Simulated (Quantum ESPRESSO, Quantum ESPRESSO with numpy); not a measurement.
## KCl: Seebeck coefficient, 600 K against p-type doping, fitted and tested on a withheld row

System: KCl, 1 K and 1 Cl in the cell, space group Pm-3m. Cell as run: a = 3.635, b = 3.635, c = 3.635 Å, angles 90.0, 90.0, 90.0°, 2 atoms. From the study “KCl: band edges, effective masses and transport”.

Method: DFT LDA, scalar-relativistic, plane waves, PseudoDojo stringent norm-conserving pseudopotentials (Quantum ESPRESSO 7.5). Settings shared by all rows: cutoff 72 Ry. Semilocal functionals usually give gaps that are too small, and light masses that are too light along with them.

Mean of the diagonal.

Results; the value marked ? is withheld:

```
p-type doping (cm⁻³)  Seebeck coefficient, 600 K (μV/K)
            1.000e17                              992.0
            1.000e18                              793.6
            3.000e18                                  ?
            1.000e19                              595.3
            3.000e19                              501.1
            1.000e20                              398.9
            3.000e20                              308.4
            1.000e21                              218.0
```

**Question.** Fit the rows given and predict the Seebeck coefficient, 600 K at p-type doping = 3.000e18 cm⁻³.

**Law.** For a non-degenerate semiconductor the Seebeck coefficient moves by (k/e) ln 10 = 198 μV/K for each decade of carriers, a straight line in log10 n. Only rows with |S| over 200 μV/K (a picked bound, near the onset of degeneracy) and past any maximum of |S| are used. In symbols, S = c0 + c1 log10 n, with Seebeck coefficient, 600 K in μV/K.

**Fit.** Least squares on 7 rows: the means are 19.2791 for log10 n and 543.9 for the value; the sums about the means are Sxx = 11.8636 and Sxy = -2310.95. So c1 = Sxy/Sxx = -194.793 and c0 = 543.9 − c1 × 19.2791 = 4299.34.

```
p-type doping (cm⁻³)  log10 n  computed     fit  computed − fit
            1.000e17       17     992.0  987.86            4.14
            1.000e18       18     793.6  793.07            0.53
            1.000e19       19     595.3  598.27           -2.97
            3.000e19   19.477     501.1  505.36           -4.26
            1.000e20       20     398.9  403.48           -4.58
            3.000e20   20.477     308.4  310.56           -2.16
            1.000e21       21     218.0  208.69            9.31
```

The slope is -195 μV/K a decade, 98 % of the non-degenerate 198.

**Prediction.** At p-type doping = 3.000e18 cm⁻³, log10 n = 18.477, so the law predicts 700.15 μV/K. The computed value is 698.9 μV/K, 1.25 below the prediction (0.2 % of it). The row lies between fitted rows, so this is an interpolation. The miss is smaller than the rms residual of the fit, 4.73.

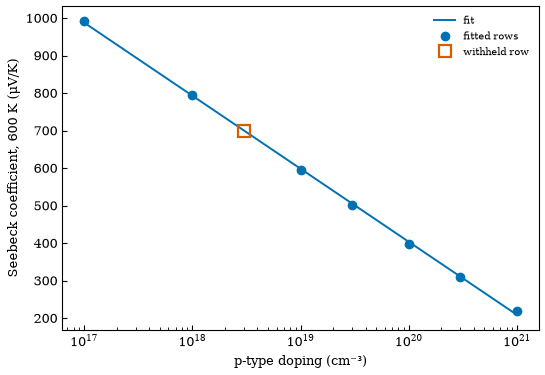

The rows, the fitted law and the withheld row.

Wall times in the study that this comes from, which may hold more runs than are used here (Quantum ESPRESSO's pw.x, LDA, KCl, 2 atoms, cutoff 72 Ry), all on 4 MPI ranks of Arm Neoverse V2, shared host:

| run | k-mesh | dense mesh | runs | wall time |
| --- | --- | --- | --- | --- |
| SCF | 6×6×6 | – | 2 | 2.9 to 3.3 s each |
| cell relaxation | 6×6×6 | – | 1 | 19 s |
| states at fixed density | 18×18×18 | 18×18×18 | 1 | 30 s |
| bands at fixed density | – | – | 2 | 7.2 to 24 s each |

Each time is that of one step. Some steps read the files of earlier runs, which need not all be listed here.

[Launcher and loader lines and one remark on files are left out of these logs.]

[Logs are printed without paths, hosts, clocks, repeated set-up lines and the standing remarks that a program may print on its own settings, such as how far it seeks lower states.]

[Hosts, paths, dates, database ids (printed as entryN), source tags and the programs' standing remarks are cut or masked in the printed files.]
